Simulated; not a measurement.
Below: the site moment of EuNi2Ge2, space group I4/mmm.

Method: PBE with U = 6 eV on Eu f; plane-wave spin-polarised DFT, collinear, default PAW files, self-consistent single point. Run with cutoff 420 eV, 14×14×7 k-mesh, Fermi-Dirac occupations, smearing width 0.1 eV, search for lower states off, initial order antiferro q=(0,0,1/2) +-+--+, supercell matrix ([1, 0, 0], [0, 1, 0], [0, 0, 2]), start orbitals atoms, starting moments 7 -7 1 -1 -1 1 0 0 0 0 μB. The program's warnings: filled band counts differ across k points. Functional: PBE with U = 6 eV on Eu f. The state is antiferromagnetic and need not be the lowest. The cell is a computed entry of a database, at its computed volume; whether it is the phase that this substance takes at low temperature was not checked, so the results belong to this structure alone. The program's own search for lower states was off in the run that this rests on. The 4f shell is half filled, so it carries no orbital moment to first order.

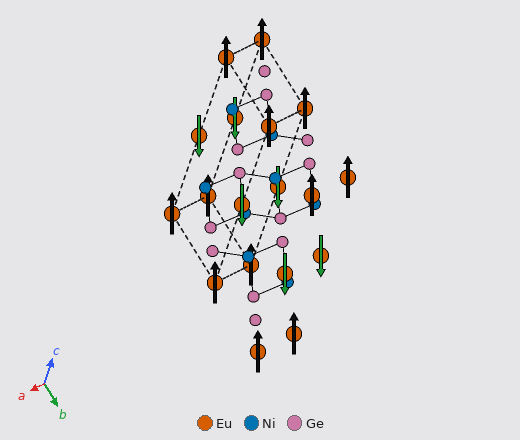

Site moment as arrows, the longest 6.88 μB. Up and down stand for the sign. Arrows give size and sign along the axis of quantisation, drawn up and down the page. The two directions have two colours. 1×2×1 cells are drawn. Some periodic images of atoms are drawn too.

Question: Describe the result.

Of the site moment by atom, the largest in size is 6.88 μB, on Eu1. By Hund's rule a half-filled 4f shell holds seven parallel spins, so Eu carries about 7 μB. Opposed moments of equal size cancel, so the cell has no net moment. Symmetry leaves 3 kinds of site among the 10 atoms, and equivalent atoms carry values of equal size.

Site moment by atom:

| atom | site moment (μB) |
| --- | --- |
| Eu1 | 6.88 |
| Eu2 | -6.88 |
| Ni3 | 0.00 |
| Ni4 | 0.00 |
| Ni5 | 0.00 |
| Ni6 | 0.00 |
| Ge7 | 0.00 |
| Ge8 | 0.00 |
| Ge9 | 0.00 |
| Ge10 | 0.00 |

Measured cost: 2.9 min on 4 threads of Intel Xeon 6975P-C (Granite Rapids), shared host (SCF, PBE+U, spin-polarised, EuNi2Ge2, 10 atoms, k-mesh 14×14×7, cutoff 420 eV).

[Hosts, paths, dates, database ids (printed as entryN), source tags and the programs' standing remarks are cut or masked in the printed files.]

[Where a cell is said to come from a database of computed structures, the database is the Materials Project.]
